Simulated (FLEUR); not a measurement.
# Fixed-spin-moment curve of NaMoO2 with FLEUR

Wanted: E(M) for NaMoO2, with its minima.

Method: PBE; all-electron FLAPW, Dirac cores, scalar-relativistic bands, in FLEUR MaX-R8.1.

## (1) The structure

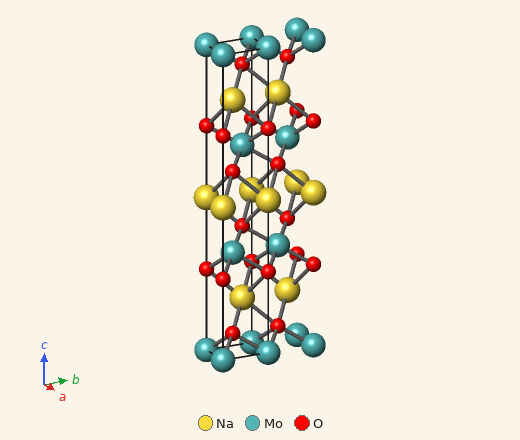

The starting structure, seen slightly off an axis (sodium yellow, molybdenum teal, oxygen red). 1×2×1 cells are drawn. This picture shows the conventional cell, with its axes. Bonds to atoms that aren't drawn are left out. Some periodic images of atoms are drawn too.

Structure file:

```
Na Mo O
1.0
     1.61678    0.93345    5.21932
    -1.61678    0.93345    5.21932
     0.00000   -1.86689    5.21932
Na Mo O
1 1 2
Cartesian
  0.0000 0.0000 7.8290
  0.0000 0.0000 0.0000
  0.0000 0.0000 4.1510
  0.0000 0.0000 11.5070
```

The cell comes from a database of computed structures and need not be the stable phase.

## (2) Unconstrained state

The free run tells which range of moments is worth scanning.

inpgen writes inp.xml from crystal.txt; cutoffs, mixing, functional, smearing and local orbitals are then set in the file. The k list default-1 (kpts.xml, not shown) is a Γ-centred 8×8×8 mesh; where the ranks do not divide the number of points, some are split in two of half the weight.

Contents of inp.xml:

```
<?xml version="1.0" encoding="UTF-8" standalone="no"?>
<fleurInput fleurInputVersion="0.39">
   <comment>
      NaMoO2
   </comment>
   <calculationSetup>
      <cutoffs Kmax="4.2" Gmax="12.6" GmaxXC="12.6" numbands="0"/>
      <scfLoop itmax="130" minDistance="0.00002" maxIterBroyd="15" imix="Anderson" alpha="0.05" precondParam="0.0" spinf="2.0" sdNocoIR="T"/>
      <coreElectrons ctail="T" frcor="F" kcrel="0" coretail_lmax="0"/>
      <xcFunctional name="pbe" relativisticCorrections="F"/>
      <magnetism jspins="2"/>
      <soc l_soc="F" theta="0.0" phi="0.0" spav="F"/>
      <expertModes spex="0" secvar="F"/>
      <geometryOptimization l_f="F" forcealpha="1.0" forcemix="BFGS" epsdisp="0.00001" epsforce="0.00001"/>
      <ldaU l_linMix="F" mixParam="0.05" spinf="1.0"/>
   </calculationSetup>
   <cell>
      <bzIntegration valenceElectrons="35.0" mode="hist" fermiSmearingEnergy="0.00110248">
         <kPointListSelection listName="default-1"/>
         <xi:include xmlns:xi="http://www.w3.org/2001/XInclude" href="kpts.xml"> </xi:include>
      </bzIntegration>
      <xi:include xmlns:xi="http://www.w3.org/2001/XInclude" href="sym.xml"> </xi:include>
      <bulkLattice scale="1.0">
         <bravaisMatrix>
            <row-1>    3.0552627072300593     1.7639567465205421     9.8630793282319598</row-1>
            <row-2>   -3.0552627072300593     1.7639567465205421     9.8630793282319598</row-2>
            <row-3>    0.0000000000000000    -3.5279134928710087     9.8630793282508584</row-3>
         </bravaisMatrix>
      </bulkLattice>
   </cell>
   <atomSpecies>
      <species name="Sodium (Na)" element="Na" atomicNumber="11">
         <mtSphere radius="2.8" gridPoints="925" logIncrement="0.012"/>
         <atomicCutoffs lmax="10" lnonsphr="8"/>
         <electronConfig flipSpins="F">
            <coreConfig>(1s1/2)</coreConfig>
            <valenceConfig>(2s1/2) (2p1/2) (2p3/2) (3s1/2)</valenceConfig>
            <stateOccupation state="(3s1/2)" spinUp="0.500000" spinDown="0.500000"/>
         </electronConfig>
         <energyParameters s="3" p="3" d="3" f="4"/>
         <lo type="SCLO" l="0" n="2" eDeriv="0"/>
         <lo type="SCLO" l="1" n="2" eDeriv="0"/>
      </species>
      <species name="Molybdenum2.000" element="Mo" atomicNumber="42">
         <mtSphere radius="2.53" gridPoints="837" logIncrement="0.015"/>
         <atomicCutoffs lmax="10" lnonsphr="8"/>
         <electronConfig flipSpins="F">
            <coreConfig>(1s1/2) (2s1/2) (2p1/2) (2p3/2) (3s1/2) (3p1/2) (3p3/2) (3d3/2) (3d5/2)</coreConfig>
            <valenceConfig>(4s1/2) (4p1/2) (4p3/2) (5s1/2) (4d3/2) (4d5/2)</valenceConfig>
            <stateOccupation state="(5s1/2)" spinUp="0.5" spinDown="0.5"/>
            <stateOccupation state="(4d3/2)" spinUp="1.0" spinDown="1.0"/>
            <stateOccupation state="(4d5/2)" spinUp="2.5" spinDown="0.5"/>
         </electronConfig>
         <energyParameters s="5" p="5" d="4" f="4"/>
         <lo type="SCLO" l="0" n="4" eDeriv="0"/>
         <lo type="SCLO" l="1" n="4" eDeriv="0"/>
      </species>
      <species name="Oxygen (O)" element="O" atomicNumber="8">
         <mtSphere radius="1.43" gridPoints="473" logIncrement="0.022"/>
         <atomicCutoffs lmax="6" lnonsphr="4"/>
         <electronConfig flipSpins="F">
            <coreConfig>(1s1/2)</coreConfig>
            <valenceConfig>(2s1/2) (2p1/2) (2p3/2)</valenceConfig>
            <stateOccupation state="(2p1/2)" spinUp="0.666667" spinDown="0.666667"/>
            <stateOccupation state="(2p3/2)" spinUp="1.333333" spinDown="1.333333"/>
         </electronConfig>
         <energyParameters s="2" p="2" d="3" f="4"/>
      </species>
   </atomSpecies>
   <atomGroups>
      <atomGroup species="Sodium (Na)">
         <relPos label="                   1">1.000/2.000 1.000/2.000 1.000/2.000</relPos>
         <force calculate="T" relaxXYZ="TTT"/>
      </atomGroup>
      <atomGroup species="Molybdenum2.000">
         <relPos label="                   2">.0000000000 .0000000000 .0000000000</relPos>
         <force calculate="T" relaxXYZ="TTT"/>
      </atomGroup>
      <atomGroup species="Oxygen (O)">
         <relPos label="                   3">.2651039500 .2651039500 .2651039500</relPos>
         <relPos label="                   4">-.2651039500 -.2651039500 -.2651039500</relPos>
         <force calculate="T" relaxXYZ="TTT"/>
      </atomGroup>
   </atomGroups>
   <output dos="F" band="F" slice="F">
      <bandDOS minEnergy="-.5*Htr" maxEnergy="0.5*Htr" sigma="0.015" storeEVData="T"/>
      <plotting iplot="0" polar="F">
         <plot TwoD="T" vec1="  1.0  0.0  0.0" vec2="  0.0  1.0  0.0" vec3="  0.0  0.0  1.0" zero="  0.0  0.0  0.0" file="plot"/>
      </plotting>
      <moessbauerParams electricFieldGradient="F" isomerShift="F" coreHyperfine="F" valenceHyperfine="F"/>
   </output>
</fleurInput>
```

Contents of crystal.txt:

```
NaMoO2
&input film=F cartesian=F /
1.61677539801  0.93344571129  5.21931680990
-1.61677539801  0.93344571129  5.21931680990
0.00000000000  -1.86689142249  5.21931680991
1.8897261246
1.0 1.0 1.0

4
11 0.50000000000  0.50000000000  0.50000000000
42 0.00000000000  0.00000000000  0.00000000000 : 2.000
8 0.26510395000  0.26510395000  0.26510395000
8 0.73489605000  0.73489605000  0.73489605000

&kpt div1=8 div2=8 div3=8 gamma=T /
```

Launch:

```sh
> OMP_NUM_THREADS=1 inpgen -f crystal.txt > inpgen.log  # inp.xml is then edited as shown
> OMP_NUM_THREADS=1 mpirun -n 4 fleur_MPI > fleur.log
```

Output:

```text
Welcome to FLEUR        (www.flapw.de)
      MaX-Release 8.1          (www.max-centre.eu)

 ========== k-point set info ==========
 Selected k-point list: default-1
 k-point list type: mesh
 0 x 0 x 0
 Number of k points: 68

 ------------Calculation Setup---------------------------
 Number of MPI-tasks      :            4
 Number of PE/node        :            4
 Number of OMP-threads    :            1
 k-points in parallel     :            4
 pe's per k-point         :            1
 No of k-point loops      :           17
 Eigenvalue solver        :       lapack
 Number of basis functions:          434
 Approximate size of matrices (H+S) per k-point:         0.003 GB
 --------------------------------------------------------
 Iteration:     1   Distance:      28.44707424 me/bohr^3
 Iteration:     2   Distance:      23.71697766 me/bohr^3
 Iteration:     3   Distance:       9.87104762 me/bohr^3
 Iteration:     4   Distance:       8.82774032 me/bohr^3
 Iteration:     5   Distance:       4.51904210 me/bohr^3
 Iteration:     6   Distance:       4.33478891 me/bohr^3
 Iteration:     7   Distance:       4.48595795 me/bohr^3
 Iteration:     8   Distance:       4.49844701 me/bohr^3
 Iteration:     9   Distance:       4.27151906 me/bohr^3
 Iteration:    10   Distance:       3.77907416 me/bohr^3
[... 13 iterations left out ...]
 Iteration:    24   Distance:       0.00680973 me/bohr^3
 Iteration:    25   Distance:       0.00202875 me/bohr^3
 Iteration:    26   Distance:       0.01279912 me/bohr^3
 Iteration:    27   Distance:       0.00126880 me/bohr^3
 Iteration:    28   Distance:       0.00126289 me/bohr^3
 Iteration:    29   Distance:       0.00016519 me/bohr^3
 Iteration:    30   Distance:       0.00015672 me/bohr^3
 Iteration:    31   Distance:       0.00007492 me/bohr^3
 Iteration:    32   Distance:       0.00002123 me/bohr^3
 Iteration:    33   Distance:       0.00000549 me/bohr^3

 ********************************************************************
 Run finished successfully
 Stop message:
   all done
 ********************************************************************

--- out.xml (last complete iteration) ---
<iteration numberForCurrentRun="   33" overallNumber="   33">
         [... left out ...]
         <bandgap value="0.1778281588" units="eV"/>
         <sumValenceSingleParticleEnergies value="-13.3944852545" units="Htr"/>
         <FermiEnergy value="0.3905393633" units="Htr"/>
         <valenceDensity>
            <mtCharges spin="1">
               <mtCharge atomType="1" total="4.3523263" s="1.0811196" p="3.1176851" d="0.0954090" f="0.0381375"/>
               <mtCharge atomType="2" total="7.3746282" s="1.1343601" p="3.1299585" d="3.0073698" f="0.0771604"/>
               <mtCharge atomType="3" total="2.3482824" s="0.7118367" p="1.6301771" d="0.0054367" f="0.0007136"/>
            </mtCharges>
            <mtCharges spin="2">
               <mtCharge atomType="1" total="4.3302838" s="1.0836273" p="3.1181693" d="0.0833557" f="0.0293389"/>
               <mtCharge atomType="2" total="4.9528818" s="1.1027358" p="3.1163226" d="0.6412928" f="0.0673407"/>
               <mtCharge atomType="3" total="2.2521785" s="0.7094414" p="1.5409118" d="0.0016014" f="0.0001811"/>
            </mtCharges>
            <spinDependentCharge spin="1" total="18.9985106" interstitial="2.5749912" mtSpheres="16.4235194"/>
            <spinDependentCharge spin="2" total="16.0014894" interstitial="2.2139669" mtSpheres="13.7875225"/>
            <totalCharge value="34.9999999999"/>
         </valenceDensity>
         [... left out ...]
         <allElectronCharges>
            <spinDependentCharge spin="1" total="35.9985106" interstitial="2.5749919" mtSpheres="33.4235187"/>
            <spinDependentCharge spin="2" total="33.0014894" interstitial="2.2139675" mtSpheres="30.7875218"/>
            <totalCharge value="68.9999999949"/>
         </allElectronCharges>
         <magneticMomentsInMTSpheres units="muBohr">
            <globalMagMoment atomType="1" vec="0.00000   0.00000   0.02204"/>
            <localMagMoment atomType="1" vec="0.00000   0.00000   0.02204"/>
            <globalMagMoment atomType="2" vec="0.00000   0.00000   2.42175"/>
            <localMagMoment atomType="2" vec="0.00000   0.00000   2.42175"/>
            <globalMagMoment atomType="3" vec="0.00000   0.00000   0.09610"/>
            <localMagMoment atomType="3" vec="0.00000   0.00000   0.09610"/>
         </magneticMomentsInMTSpheres>
         <moessbauerParams unitsHFF="kG" unitsIS="e/bohr^3" unitsEFG="Htr/bohr^2">
         </moessbauerParams>
         <totalEnergy value="    -4362.5814652745" units="Htr">
            <sumOfEigenvalues value="    -2561.2334430839">
               <coreElectrons value="-2547.8389578294"/>
               <valenceElectrons value="-13.3944852545"/>
            </sumOfEigenvalues>
            <densityCoulombPotentialIntegral value="-6870.5654301883"/>
            <densityEffectivePotentialIntegral value="-7072.7194302815"/>
            <chargeDenXCDenIntegral value="-155.4674293315"/>
            <FockExchangeEnergyValence value="0.0000000000"/>
            <FockExchangeEnergyCore value="0.0000000000"/>
            <atomTypeDependentContributions atomType="1">
               <electronNucleiInteractionDifferentMTs value="195.3613878071"/>
               <MadelungTerm value="-2.9278343825"/>
            </atomTypeDependentContributions>
            <atomTypeDependentContributions atomType="2">
               <electronNucleiInteractionDifferentMTs value="4881.9404681052"/>
               <MadelungTerm value="-20.0643233503"/>
            </atomTypeDependentContributions>
            <atomTypeDependentContributions atomType="3">
               <electronNucleiInteractionDifferentMTs value="173.2362025537"/>
               <MadelungTerm value="-9.7870918478"/>
            </atomTypeDependentContributions>
            <tkbTimesEntropy value="0.0000166513"/>
            <freeEnergy value="-4362.5814819258"/>
            <extrapolationTo0K value="-4362.5814736002"/>
         </totalEnergy>
         <densityConvergence units="me/bohr^3">
            <chargeDensity spin="1" distance="0.0000037983"/>
            <chargeDensity spin="2" distance="0.0000038095"/>
            <overallChargeDensity distance="0.0000052710"/>
            <spinDensity distance="0.0000054859"/>
         </densityConvergence>
      </iteration>
```

Run time: 1.9 min. Hardware: 4 MPI ranks of Arm Neoverse V1, shared host; peak memory 0.32 GiB.

Spin moment in the muffin-tin sphere by atom:

```csv
atom,spin moment in the muffin-tin sphere (μB)
Na1,0.02
Mo2,2.42
O3,0.10
O4,0.10
```

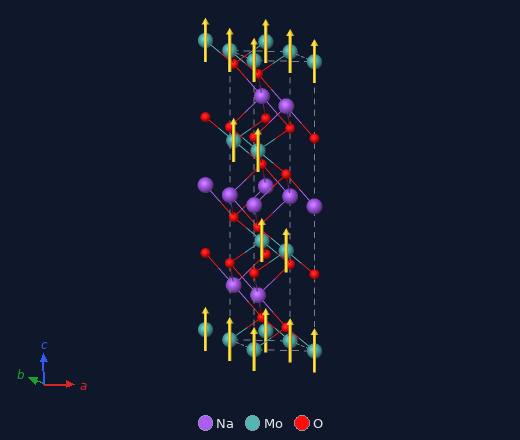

Spin moment in the muffin-tin sphere as arrows, the longest 2.42 μB. Up and down stand for the sign. Arrows give size and sign along the axis of quantisation, drawn up and down the page. Bonds to atoms that aren't drawn are left out. 1×2×1 conventional cells are drawn. Some periodic images of atoms are drawn too.

This step gave:

* free energy: -118711.8897 eV
* program's band gap on this mesh (in a metal only a level spacing): 0.1778 eV
* magnetization: 2.997 μB
* final state: ferromagnetic

After 33 cycles the largest moment stands at 2.42 μB.

## (3) No spin polarisation

inp.xml, as its differences from that of step 2:

```diff
@@ -10,3 +10,3 @@
       <xcFunctional name="pbe" relativisticCorrections="F"/>
-      <magnetism jspins="2"/>
+      <magnetism jspins="1"/>
       <soc l_soc="F" theta="0.0" phi="0.0" spav="F"/>
@@ -43,3 +43,3 @@
       </species>
-      <species name="Molybdenum2.000" element="Mo" atomicNumber="42">
+      <species name="Molybdenum (Mo)" element="Mo" atomicNumber="42">
          <mtSphere radius="2.53" gridPoints="837" logIncrement="0.015"/>
@@ -49,5 +49,5 @@
             <valenceConfig>(4s1/2) (4p1/2) (4p3/2) (5s1/2) (4d3/2) (4d5/2)</valenceConfig>
-            <stateOccupation state="(5s1/2)" spinUp="0.5" spinDown="0.5"/>
-            <stateOccupation state="(4d3/2)" spinUp="1.0" spinDown="1.0"/>
-            <stateOccupation state="(4d5/2)" spinUp="2.5" spinDown="0.5"/>
+            <stateOccupation state="(5s1/2)" spinUp="0.500000" spinDown="0.500000"/>
+            <stateOccupation state="(4d3/2)" spinUp="1.000000" spinDown="1.000000"/>
+            <stateOccupation state="(4d5/2)" spinUp="1.500000" spinDown="1.500000"/>
          </electronConfig>
@@ -74,3 +74,3 @@
       </atomGroup>
-      <atomGroup species="Molybdenum2.000">
+      <atomGroup species="Molybdenum (Mo)">
          <relPos label="                   2">.0000000000 .0000000000 .0000000000</relPos>
```

crystal.txt, as its differences from that of step 2:

```diff
@@ -10,3 +10,3 @@
 11 0.50000000000  0.50000000000  0.50000000000
-42 0.00000000000  0.00000000000  0.00000000000 : 2.000
+42 0.00000000000  0.00000000000  0.00000000000
 8 0.26510395000  0.26510395000  0.26510395000
```

Output:

```text
[banner, memory and clock lines left out]
Welcome to FLEUR        (www.flapw.de)
      MaX-Release 8.1          (www.max-centre.eu)

 ========== k-point set info ==========
 Selected k-point list: default-1
 k-point list type: mesh
 0 x 0 x 0
 Number of k points: 68

 [... set-up left out ...]
 Iteration:     1   Distance:      28.29987863 me/bohr^3
 Iteration:     2   Distance:      23.50634601 me/bohr^3
 Iteration:     3   Distance:       9.44680514 me/bohr^3
 Iteration:     4   Distance:      14.31311666 me/bohr^3
 Iteration:     5   Distance:       2.28978170 me/bohr^3
 Iteration:     6   Distance:       3.00964652 me/bohr^3
 Iteration:     7   Distance:       1.91895959 me/bohr^3
 Iteration:     8   Distance:       1.46478921 me/bohr^3
[... lines left out ...]
 Iteration:    16   Distance:       0.00180336 me/bohr^3
 Iteration:    17   Distance:       0.00067682 me/bohr^3
 Iteration:    18   Distance:       0.00018827 me/bohr^3
 Iteration:    19   Distance:       0.00003694 me/bohr^3
 Iteration:    20   Distance:       0.00002504 me/bohr^3
 Iteration:    21   Distance:       0.00000946 me/bohr^3

 ********************************************************************
 Run finished successfully
 Stop message:
   all done
 ********************************************************************

--- out.xml (last complete iteration) ---
<iteration numberForCurrentRun="   21" overallNumber="   21">
         [... left out ...]
         <bandgap value="0.0049940439" units="eV"/>
         <sumValenceSingleParticleEnergies value="-13.6407074392" units="Htr"/>
         <FermiEnergy value="0.3930349805" units="Htr"/>
         [... left out ...]
         <totalEnergy value="    -4362.5767636141" units="Htr">
            <sumOfEigenvalues value="    -2562.2124320345">
               <coreElectrons value="-2548.5717245952"/>
               <valenceElectrons value="-13.6407074392"/>
            </sumOfEigenvalues>
         [... left out ...]
            <freeEnergy value="-4362.5770881537"/>
            <extrapolationTo0K value="-4362.5769258839"/>
         </totalEnergy>
         <densityConvergence units="me/bohr^3">
            <chargeDensity spin="1" distance="0.0000094647"/>
         </densityConvergence>
      </iteration>
```

It took 43 s on 4 MPI ranks; peak memory 0.24 GiB; 2.9 min of CPU time.

Numbers from this step:

- free energy: -118711.7702 eV
- program's band gap on this mesh (in a metal only a level spacing): 0.004994 eV
- final state: non-magnetic (no spin polarisation)

Its energy lies +119.6 meV a cell from the free run's.

(Part 1 of 2 ends here.)

[Logs and program files are shortened in this print: banners, set-up blocks, solver, clock and traceback lines can be left out without a mark of their own.]

[Logs are printed without paths, hosts, clocks, repeated set-up lines and the standing remarks that a program may print on its own settings, such as how far it seeks lower states.]

[Hosts, paths, dates, database ids (printed as entryN), source tags and the programs' standing remarks are cut or masked in the printed files.]

[Where a cell is said to come from a database of computed structures, the database is the Materials Project.]
